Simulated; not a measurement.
# K2SnCl6 (P2_1/c): V_Cl (site 2), q = 0, part 2 of 2

Wanted: the geometry of V_Cl (site 2) at charge 0 in K2SnCl6 (P2_1/c), and the states that it brings. We take a cell of 54 host atoms with 1 Cl taken out.

Plane-wave PAW DFT, PBEsol; relaxation and single points of a defect supercell.

So far: Starting point; Relaxing the atoms, PBEsol.

**3. Single point on the relaxed structure**

Level of this step: plane-wave PAW DFT, PBEsol; single point of a neutral defect supercell on the structure relaxed with PBEsol.

The relaxed structure is kept and the sampling changed to a 2×2×2 shifted mesh. This run also reports how far each state near the gap is spread, and the spin density at the nuclei.

The sampling is now a 2×2×2 shifted mesh.

q0_M1.point/input.yaml

```yaml
crystal:
  checkpoint: "../q0_M1.relax.run"
  host: checkpoint
basis:
  ecutwfc: 420
  xc_grid: 2
hamiltonian:
  xc: pbesol
kpoints:
  mp_grid: { grid: [2, 2, 2], shift: [0.5, 0.5, 0.5] }
magnetization:
  spin_polarized: true
  initial_magnetization: 1
  spin_locking: { lock_magnetization: hard }
scf:
  occupations: { method: fermi_dirac, width: 0.01 }
  max_iter: 100
output:
  forces: true
  eigenvalues: true
  charged_corrections:
    epsilon: 2.87
    static_epsilon: [[6.18, 0.0, -0.06], [0.0, 5.71, 0.0], [-0.06, 0.0, 6.23]]
    defect_position: [0.517569, 0.259547, 0.468699]
  eigenstates: { localisation: true }
  populations: true
  efg: {}
  band_densities: [{ bands: [v1, v1] }, { bands: [c1, c1] }]
  write_density: true
  write_potential: true
  volumetric_format: npy
  elf: true
checkpoint:
  read: "../q0_M1.relax.run"
  write: "../q0_M1.point.run"
  compress: false
  write_wavefunctions: false
  write_every: 100000
```

Run with:

```bash
dft run input.yaml --threads 4 --pin off --max-ram 7536MiB --backend cpu --events-out ev --progress --plain --runs-dir out
```

Numbers of over 12 decimals in the logs are rounded to 6 here.

What it wrote:

```text
[...]
crystal.checkpoint: the structure is that of <dir>, a `relax` run, at its step 5: its result, under pbesol at a charge of 0 e; 53 atoms read, 0 with a starting moment; crystal.structure_sha256 for this input is
Sn: output.efg is read without spin–orbit coupling, which moves field gradients at and beside such atoms by some per cent and up to a factor of two; PAW files take it under magnetization.noncollinear and magnetization.spin_orbit
[...]
Crystal: 53 atoms, lattice volume = 1525.918 Å³
Basis set: ecut = 420 eV, 29843 PW (Γ), exchange–correlation on 216×144×162 points (8 copies of the dense FFT grid, shifted against one another)
Bands: 272, of which v1, the nominal top of the filled ones, is band 219 counted from 1 (218 counted from 0)
Symmetry: 1 space group operations
[...]
k-points: 4 of 8 (time reversal used)
[...]
Stability of the state it starts from, as read at its close in the collinear treatment: not read negative (Ritz values of 1 − χ₀K, real part plus size of imaginary part, from 1.1 to 2.0, by its mixing steps under no symmetry); [...]
Starting moments: Σ|m| = 1 μB on 53 of 53 sites; this step starts from the density that it was given
[...]
iter 1 solved again at ethr=1.33e-7 eV; its pass at ethr=3.10e-3 eV (dr2=5.82e-4 eV) is discarded
[...]
SCF iter   5: F=-91096.548637 eV  HF=-91096.548637 eV  |F-HF|=1.42e-8  |Δ(HF+E_count)|=   7.54e-8  Δρ=5.22e-7 (↑5.11e-7 ↓5.22e-7)  dr2=3.08e-8  dr2_m=2.56e-10  M=1.000 μB ∫|m|=1.094 μB  ethr=2.29e-11  ⟨swp⟩=17.2  Hψ=16734  notcnv=0
SCF 1 converged in 5 iterations: F = -91096.548637 eV  dr2 = 3.08e-8
[...]
SCF converged after 5 iterations
Magnetization: 1.0000 μB (219.0000 up, 218.0000 down)
Absolute magnetization: 1.0578 μB (∫|ρ↑−ρ↓|, with the PAW one-centre terms)
[...]
Per-site moments (μB) at R_I (Å): [(7.598236931650197e-6, 1.301245), (-0.000134353, 1.301941), (4.3856743775698876e-5, 1.302496), [... 50 left out ...]
Free energy (F): -91096.548637 eV
[...]
Internal energy: -91096.548637 eV  (E = F + TS)
E sigma→0 (E₀):  -91096.548637 eV
Fermi energy:    3.801735 (↑ 4.080012, ↓ 2.772258) eV
[...]
--- Forces (eV/Å), atoms counted from 1 ---
  atom   1  K     -0.00242443    -0.00229853     0.00003317
  atom   2  K      0.00617960     0.00680998    -0.00161777
  [... 1 atom left out ...]
  atom   4  K      0.00267692    -0.00615423     0.00075300
  [... 3 atoms left out ...]
  atom   8  K      0.00415854     0.00060189     0.00473057
  [... 3 atoms left out ...]
  atom  12  K     -0.00513217     0.00060655    -0.00488355
  [... 1 atom left out ...]
  atom  14  Sn     0.00516075     0.00651891    -0.00385761
  [... 15 atoms left out ...]
  atom  30  Cl    -0.00425132    -0.00346127    -0.00514084
  [... 4 atoms left out ...]
  atom  35  Cl    -0.00274541     0.00195898     0.00229185
  [... 1 atom left out ...]
  atom  37  Cl     0.00354084     0.00072003     0.00638481
  [... 5 atoms left out ...]
  atom  43  Cl    -0.00305170    -0.00080068    -0.00532526
  [... 5 atoms left out ...]
  atom  49  Cl    -0.00466092     0.00123113     0.01209222
  [... 2 atoms left out ...]
  atom  52  Cl    -0.00057434    -0.00423853    -0.00376005
  [... 1 atom left out ...]
  max |Σ_I F_I| component: 1.32e-5 eV/Å
--- PAW observables at the nuclei: V_zz in 10²¹ V/m², potentials from the cell's mean, atoms counted from 1 ---
  [... 6 lines on atoms farther from the defect left out ...]
  atom   4  K  V_zz =    +1.022738   η = 0.7507   by run symmetry: allowed
            electrostatic potential = -2063.078175 V   contact ρ = 34665.014794 e/Å³   contact ρ_s (e/Å³): all electrons -0.003012, valence -0.003018
  [... 6 lines on atoms farther from the defect left out ...]
  atom   8  K  V_zz =    +0.965988   η = 0.6700   by run symmetry: allowed
[...]
atom  12  K  V_zz =    -0.595272   η = 0.7512   by run symmetry: allowed
[...]
atom  14  Sn V_zz =    +2.033525   η = 0.8276   by run symmetry: allowed
[...]
atom  30  Cl V_zz =   +12.108023   η = 0.1208   by run symmetry: allowed
[...]
atom  35  Cl V_zz =   +11.723043   η = 0.1668   by run symmetry: allowed
[...]
atom  37  Cl V_zz =   +17.369494   η = 0.0764   by run symmetry: allowed
[...]
atom  43  Cl V_zz =   +17.255491   η = 0.0902   by run symmetry: allowed
[...]
atom  49  Cl V_zz =   +12.951479   η = 0.0518   by run symmetry: allowed
[...]
atom  52  Cl V_zz =   +12.438654   η = 0.1187   by run symmetry: allowed
[...]
--- Band table (eV; the first three rows and the last of 8) ---
[...]
[... further k-points left out ...]
--- Löwdin populations: 53 sites ---
  site symbol       q [e]    m [muB]
     0      K      8.2448     0.0000
     1      K      8.2467     0.0014
  [... 1 atom left out ...]
     3      K      8.2399     0.0016
  [... 3 atoms left out ...]
     7      K      8.2311     0.0009
  [... 3 atoms left out ...]
    11      K      8.2413     0.0023
  [... 1 atom left out ...]
    13     Sn     13.1655     0.4042
  [... 15 atoms left out ...]
    29     Cl      7.4297     0.1245
  [... 4 atoms left out ...]
    34     Cl      7.4376     0.1239
  [... 1 atom left out ...]
    36     Cl      7.3885     0.0009
  [... 5 atoms left out ...]
    42     Cl      7.3852     0.0007
  [... 5 atoms left out ...]
    48     Cl      7.4165     0.1391
  [... 2 atoms left out ...]
    51     Cl      7.4274     0.1341
  [... 1 atom left out ...]
  spilling = 0.004166 (of n_electrons = 437.000000)
--- Band densities, each state counted as filled ---
  window                                       electrons  max residual (eV)  cut levels
  bands: [v1, v1]                    1.000000 + 1.000000             1.9e-4           0
  bands: [c1, c1]                    1.000000 + 1.000000             1.9e-4           0
```

Wall time 1.8 min (4 threads of Intel Xeon 6975P-C (Granite Rapids), shared host); peak memory 5.2 GiB; 6.9 min of CPU time.

Under PBEsol at a 2×2×2 shifted mesh the largest force component on this structure is 0.01 eV/Å.

From eigenstates.tsv, first k-point; energies on the run's zero. The participation number counts the atoms that a state is spread over, of 53; bands count from 0.

```csv
spin,band,energy (eV),occupation,participation,largest share on,share
down,212,1.343,1.00,27.9,Cl42,0.06
down,213,1.370,1.00,22.1,Cl47,0.09
down,214,1.376,1.00,28.9,Cl49,0.07
down,215,1.386,1.00,22.2,Cl27,0.07
down,216,1.420,1.00,30.6,Cl52,0.06
down,217,1.508,1.00,7.6,Cl52,0.21
down,218,4.021,0.00,5.4,Sn14,0.33
down,219,4.607,0.00,23.7,Sn16,0.10
down,220,4.764,0.00,22.0,Sn18,0.12
down,221,4.933,0.00,26.7,Sn18,0.09
down,222,4.942,0.00,27.0,Sn17,0.09
up,213,1.362,1.00,26.2,Cl29,0.07
up,214,1.367,1.00,20.9,Cl43,0.09
up,215,1.379,1.00,21.5,Cl25,0.08
up,216,1.402,1.00,28.8,Cl50,0.06
up,217,1.463,1.00,11.3,Cl52,0.15
up,218,3.594,1.00,5.1,Sn14,0.34
up,219,4.605,0.00,23.7,Sn16,0.10
up,220,4.751,0.00,20.8,Sn18,0.12
up,221,4.931,0.00,26.7,Sn18,0.09
up,222,4.941,0.00,27.3,Sn17,0.09
up,223,4.964,0.00,21.7,Sn16,0.11
```

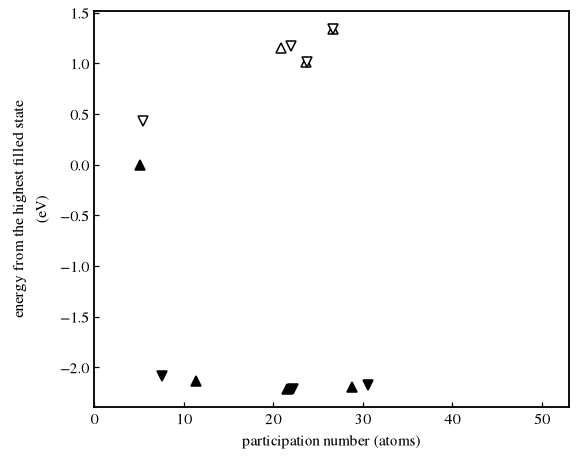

States next to the filling edge at the first k-point: energy against spread. Filled marks are occupied, open marks empty; triangles up and down are the spins.

Under PBEsol at the first k-point of a 2×2×2 shifted mesh, the highest filled state is spin up, spread over 5 of 53 atoms, and the lowest empty one, 0.43 eV above it, is spin down, spread over 5 of 53 atoms.

Löwdin populations of the atoms near the centre, and their excess over far atoms of the same element, which can also hold differences between inequivalent host sites (the log counts sites from 0):

```csv
atom,distance from the centre (Å),electrons,excess
Sn14,2.46,13.166,0.286
Cl52,3.36,7.427,0.041
Cl35,3.44,7.438,0.051
K8,3.48,8.231,-0.014
Cl49,3.48,7.416,0.030
Cl30,3.51,7.430,0.043
K12,3.56,8.241,-0.003
Cl37,3.64,7.389,0.002
```

The largest moments in the atoms' spheres: Sn14 0.18, Cl49 0.12, Cl52 0.12, Cl35 0.11, Cl30 0.11, Cl28 0.02 μB.

Contact couplings A = (2/3) μ0 ge μB gN μN ρs / (2S h), for each element's most abundant magnetic isotope:

```csv
atom,isotope,distance from the centre (Å),contact spin density (e/Å³),A (MHz)
Sn14,119Sn,2.46,64.2,-15941.9
Sn17,119Sn,5.36,0.361,-89.7
Sn16,119Sn,7.45,0.352,-87.5
Sn18,119Sn,5.85,0.323,-80.3
Sn13,119Sn,6.05,0.176,-43.8
Cl52,35Cl,3.36,0.553,35.9
Cl49,35Cl,3.48,0.525,34.1
Cl35,35Cl,3.44,0.518,33.6
Cl30,35Cl,3.51,0.487,31.7
Sn15,119Sn,5.42,0.108,-26.9
```

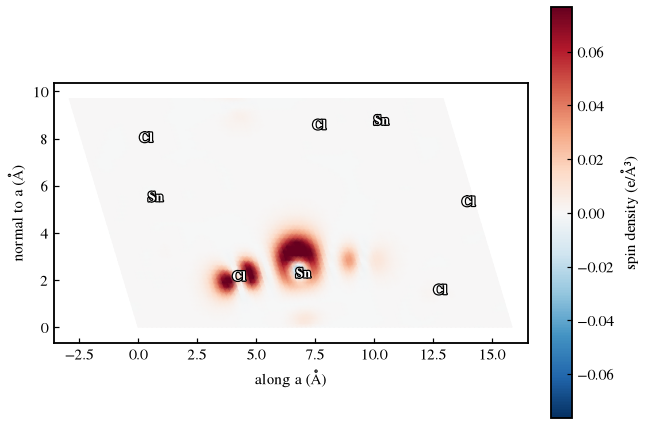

Spin density in the ab plane at fractional z = 0.469, through the centre, with atoms of Sn and Cl within 0.45 Å of it.

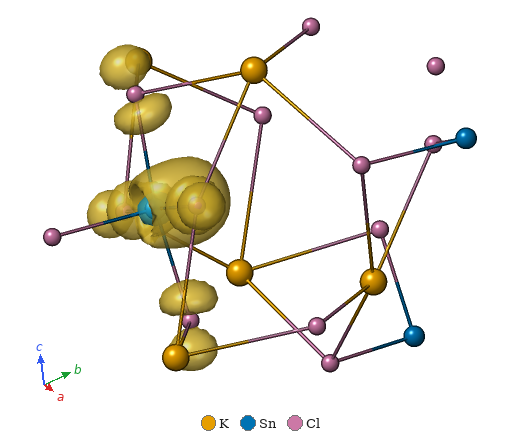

Surfaces of spin density = ±0.032 e/Å³, which hold about 50 % of the integral of its size. The two colours are the two signs. Atoms within 5.5 Å of the centre are drawn. Bonds to atoms that aren't drawn are left out.

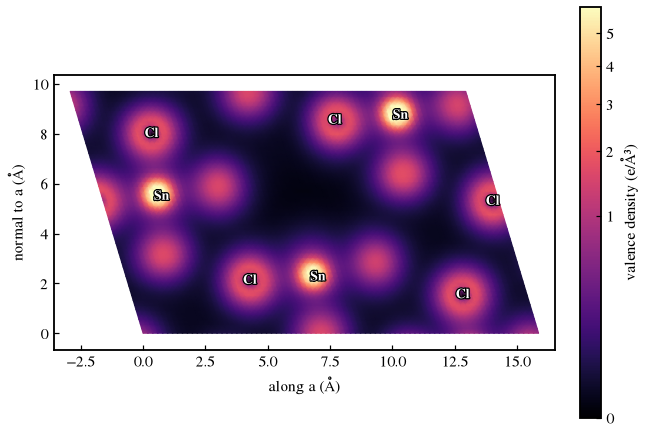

Valence density in the ab plane at fractional z = 0.469, through the centre, with atoms of Sn and Cl within 0.45 Å of it. It is the smooth field of the valence electrons, not physical close to the nuclei. The colour scale is stretched toward low values.

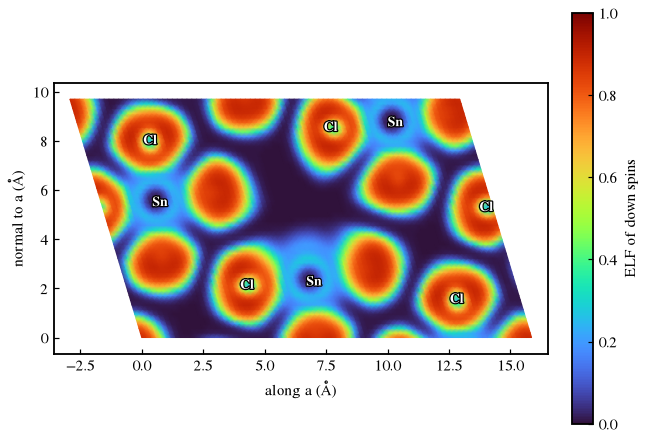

ELF of down spins in the ab plane at fractional z = 0.469, through the centre, with atoms of Sn and Cl within 0.45 Å of it. It is the smooth field of the valence electrons, not physical close to the nuclei.

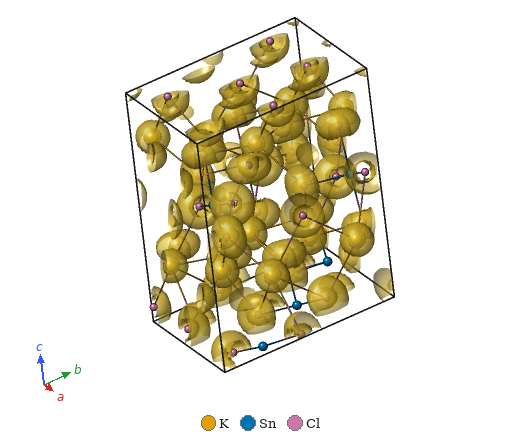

Surface of ELF of down spins = 0.83. Bonds to atoms that aren't drawn are left out.

**4. A variation**

The first relaxation is repeated from undisplaced atoms, with a change in its input.

q0_M1.try0/input.yaml

```yaml
crystal:
  lattice:
    - [14.09296941, 7.27671079, 0.02961497]
    - [-7.0464847, 7.27671079, -0.01480748]
    - [-6.96944623, 0.0, 9.90513841]
  atoms:
    - { symbol: K, position: [0.05718115, 0.38136179, 0.7491195] }
    - { symbol: K, position: [0.39051448, 0.04802845, 0.7491195] }
    - { symbol: K, position: [0.72384781, 0.71469512, 0.7491195] }
[... 1 atom line left out ...]
    - { symbol: K, position: [0.60948552, 0.95197155, 0.2508805] }
[... 3 atom lines left out ...]
    - { symbol: K, position: [0.93148586, 0.12997121, 0.2491195] }
[... 3 atom lines left out ...]
    - { symbol: Sn, position: [0.16666667, 0.33333333, 0.5] }
[... 1 atom line left out ...]
    - { symbol: Sn, position: [0.83333333, 0.66666667, 0.5] }
[... 15 atom lines left out ...]
    - { symbol: Cl, position: [0.3301787, 0.97666716, 0.46415907] }
    - { symbol: Cl, position: [0.66351204, 0.64333383, 0.46415907] }
[... 2 atom lines left out ...]
    - { symbol: Cl, position: [0.33648796, 0.35666617, 0.53584093] }
    - { symbol: Cl, position: [0.6698213, 0.02333284, 0.53584093] }
[... 1 atom line left out ...]
    - { symbol: Cl, position: [0.61104654, 0.39642552, 0.75807086] }
[... 5 atom lines left out ...]
    - { symbol: Cl, position: [0.38895346, 0.60357448, 0.24192914] }
[... 5 atom lines left out ...]
    - { symbol: Cl, position: [0.5606015, 0.94687056, 0.74192914] }
[... 2 atom lines left out ...]
    - { symbol: Cl, position: [0.4393985, 0.05312944, 0.25807086] }
    - { symbol: Cl, position: [0.77273183, 0.7197961, 0.25807086] }
  supercell: [1, 1, 1]
  defects: [{ vacancy: 25 }]
basis:
  ecutwfc: 420
  xc_grid: 2
hamiltonian:
  xc: pbesol
kpoints:
  mp_grid: { grid: [1, 1, 1], shift: [0.25, 0.25, 0.25] }
magnetization:
  spin_polarized: true
  initial_magnetization: 1
  spin_locking: { lock_magnetization: hard }
scf:
  occupations: { method: fermi_dirac, width: 0.01 }
  max_iter: 100
output:
  forces: true
  charged_corrections:
    epsilon: 2.87
    static_epsilon: [[6.18, 0.0, -0.06], [0.0, 5.71, 0.0], [-0.06, 0.0, 6.23]]
    defect_position: [0.517569, 0.259547, 0.468699]
relax:
  f_tol: 0.02
  max_steps: 40
  escape_saddle: false
```

What it wrote:

```text
[...]
Crystal: 53 atoms, lattice volume = 1525.918 Å³
Basis set: ecut = 420 eV, 29843 PW (Γ), exchange–correlation on 216×144×162 points (8 copies of the dense FFT grid, shifted against one another)
Bands: 272, of which v1, the nominal top of the filled ones, is band 219 counted from 1 (218 counted from 0)
Symmetry: 1 space group operations
[...]
k-points: 1
[...]
Starting moments: Σ|m| = 1 μB on 53 of 53 sites
[...]
SCF iter   1: F=—  HF=-91117.496329 eV  |F-HF|=—  |Δ(HF+E_count)|=         —  Δρ=2.22e-2 (↑2.14e-2 ↓2.22e-2)  dr2=4.64e1  dr2_m=7.74e-2  M=1.000 μB ∫|m|=1.054 μB  β_m=0.30  ethr=3.10e-3  ⟨swp⟩=9.0  Hψ=2618  notcnv=0  defer=80
[...]
SCF iter   9: F=-91096.285707 eV  HF=-91096.285705 eV  |F-HF|=1.39e-6  |Δ(HF+E_count)|=   1.80e-5  Δρ=3.31e-6 (↑3.31e-6 ↓3.16e-6)  dr2=1.43e-6  dr2_m=1.32e-9  M=1.000 μB ∫|m|=1.083 μB  ethr=2.29e-9  ⟨swp⟩=3.5  Hψ=1339  notcnv=0
SCF 1 converged in 9 iterations: F = -91096.285707 eV  dr2 = 1.43e-6
[...]
relax step   1: F+E_penalty+E_count = -91096.28570669 eV  Δ(F+E_penalty+E_count) = +0.000e0 eV  max|allowed force component| = 8.551e-1 eV/Å  Δτ_max = 0.0000 Å  (9 SCF iters, dr2 threshold 1.00e-5 eV, accepted)
[...]
relax step   2: F+E_penalty+E_count = -91096.51925327 eV  Δ(F+E_penalty+E_count) = -2.335e-1 eV  max|allowed force component| = 2.529e-1 eV/Å  Δτ_max = 0.1609 Å  (5 SCF iters, dr2 threshold 4.57e-5 eV, accepted)
[...]
relax step   5: F+E_penalty+E_count = -91096.55970189 eV  Δ(F+E_penalty+E_count) = -1.921e-3 eV  max|allowed force component| = 3.194e-2 eV/Å  Δτ_max = 0.0487 Å  (7 SCF iters, accepted)
[...]
relax step   6: F+E_penalty+E_count = -91096.56068589 eV  Δ(F+E_penalty+E_count) = -9.840e-4 eV  max|allowed force component| = 6.927e-3 eV/Å  Δτ_max = 0.0212 Å  (6 SCF iters, accepted)
NSCF: frozen V_eff on 1 k-points
[...]
SCF converged after 6 iterations
[...]
Magnetization: 1.0000 μB (219.0000 up, 218.0000 down)
Absolute magnetization: 1.0592 μB (∫|ρ↑−ρ↓|, with the PAW one-centre terms)
[...]
Per-site moments (μB) at R_I (Å): [(6.691958244481482e-6, 1.301270), (-0.000127296, 1.301043), (3.199536313090129e-5, 1.304036), [... 50 left out ...]
Free energy (F): -91096.560686 eV
[...]
Internal energy: -91096.560686 eV  (E = F + TS)
E sigma→0 (E₀):  -91096.560686 eV
Fermi energy:    3.803057 (↑ 4.096479, ↓ 2.762854) eV
[...]
--- Forces (eV/Å), atoms counted from 1 ---
  atom   1  K      0.00040263     0.00059904    -0.00008330
  atom   2  K      0.00077609    -0.00042974    -0.00100306
  [... 1 atom left out ...]
  atom   4  K      0.00201434     0.00238711     0.00274962
  [... 3 atoms left out ...]
  atom   8  K     -0.00125846    -0.00052973    -0.00209557
  [... 3 atoms left out ...]
  atom  12  K     -0.00147601    -0.00312506    -0.00179860
  [... 1 atom left out ...]
  atom  14  Sn    -0.00543160    -0.00503616    -0.00615556
  [... 15 atoms left out ...]
  atom  30  Cl    -0.00578953    -0.00093658     0.00010105
  [... 3 atoms left out ...]
  atom  34  Cl    -0.00179276    -0.00200817    -0.00106721
  atom  35  Cl     0.00582617     0.00396443     0.00309590
  [... 1 atom left out ...]
  atom  37  Cl     0.00102883     0.00030281     0.00205710
  [... 11 atoms left out ...]
  atom  49  Cl     0.00049354     0.00214506     0.00463551
  [... 2 atoms left out ...]
  atom  52  Cl     0.00252196     0.00309371     0.00098485
  [... 1 atom left out ...]
  max |Σ_I F_I| component: 3.45e-5 eV/Å
--- Band table (eV) ---
[...]
--- Relaxed structure (6 steps of the walk, 6 accepted, 0 SCFs on fresh bases) ---
  F+E_penalty+E_count = -91096.56068589 eV   max|allowed force component| = 6.927e-3 eV/Å
  atoms:
    - { symbol: K, position: [0.056762, 0.378694, 0.746700] }
    - { symbol: K, position: [0.386800, 0.042866, 0.752258] }
    [... 1 atom left out ...]
    - { symbol: K, position: [0.255623, 0.275671, 0.236709] }
    [... 3 atoms left out ...]
    - { symbol: K, position: [0.600745, 0.477601, 0.229994] }
    [... 3 atoms left out ...]
    - { symbol: K, position: [0.746306, 0.193680, 0.765091] }
    [... 1 atom left out ...]
    - { symbol: Sn, position: [0.499767, -0.001719, 0.506740] }
    [... 15 atoms left out ...]
    - { symbol: Cl, position: [0.323416, 0.984384, 0.466603] }
    [... 3 atoms left out ...]
    - { symbol: Cl, position: [0.334807, 0.351714, 0.534302] }
    - { symbol: Cl, position: [0.677258, 0.037167, 0.539134] }
    [... 1 atom left out ...]
    - { symbol: Cl, position: [0.615672, 0.394853, 0.753583] }
    [... 11 atoms left out ...]
    - { symbol: Cl, position: [0.564950, 0.958394, 0.756091] }
    [... 2 atoms left out ...]
    - { symbol: Cl, position: [0.437523, 0.073277, 0.252080] }
    [... 1 atom left out ...]
```

Wall time 93 s (4 threads); peak memory 4.1 GiB; 6 min of CPU time.

The change under test: symmetric start. Keys that steer the run, such as step limits, occupations and the start, can differ too, as the input shows.

Relaxation path:

```csv
step,energy less that of the first step (eV),largest force component (eV/Å)
1,0.0000,0.8551
2,-0.2335,0.2529
3,-0.2598,0.0596
4,-0.2721,0.0311
5,-0.2740,0.0319
6,-0.2750,0.0069
```

The atoms that moved most (Å):

```csv
atom,dx,dy,dz,length
K4,-0.123,-0.219,-0.141,0.288
K8,0.069,0.123,-0.190,0.236
Cl49,-0.119,0.115,0.140,0.217
Cl52,-0.127,0.133,-0.060,0.193
K12,0.126,0.011,0.141,0.190
Cl30,-0.167,0.007,0.024,0.169
K5,-0.138,0.077,0.036,0.162
Cl35,-0.016,0.155,0.033,0.159
```

With the change (symmetric start) the relaxation ends 0.000 eV below the first, level with it.

**5. Outcome**

| Quantity | Value |
| --- | --- |
| charge | 0 |
| total moment | 1.00 μB, locked in the input |
| energy gained in the first finished relaxation of this state as set up | 0.59 eV, from the randomly displaced start |
| largest displacement from the ideal sites | 0.28 Å |
| atoms nearest to the centre | Sn 2.46, Cl 3.36, Cl 3.44, K 3.48, Cl 3.48, Cl 3.51, K 3.56 Å |
| highest filled state at the first k-point | spin up, spread over 5 of 53 atoms |
| lowest empty state at the first k-point | 0.43 eV above it, spin down, spread over 5 of 53 atoms |
| largest moment in an atom's sphere | 0.18 μB on Sn14 |
| largest contact hyperfine coupling | -15942 MHz (119Sn, Sn14) |

What this shows: At charge 0 the cell relaxes by 0.59 eV from its start (a figure that depends in part on that start) in its first finished relaxation; after the last one (PBEsol) atoms stand up to 0.28 Å from the ideal sites; at the first k-point the highest filled state is spread over 5 of 53 atoms and the lowest empty one lies 0.43 eV above it. The energy fell by 0.589 eV from the randomly displaced start; against the sites as typed, K4 ends farthest off, by 0.28 Å, once the mean shift is taken out. With the change (symmetric start) the relaxation ends 0.000 eV below the first, level with it. What this leaves open: PBEsol makes the gap too small and tends to spread out bound carriers; spin–orbit coupling, which can matter with heavy atoms, is left out.

[Logs are printed without paths, hosts, clocks, repeated set-up lines and the standing remarks that a program may print on its own settings, such as how far it seeks lower states.]

[Hosts, paths, dates, database ids (printed as entryN), source tags and the programs' standing remarks are cut or masked in the printed files.]

[A defect's name tells the site on which it was built; relaxed atoms can leave that site.]

[For some hosts the program warned that the k-mesh of the response run may be too coarse for force constants and the static dielectric constant; such warnings are not shown here.]
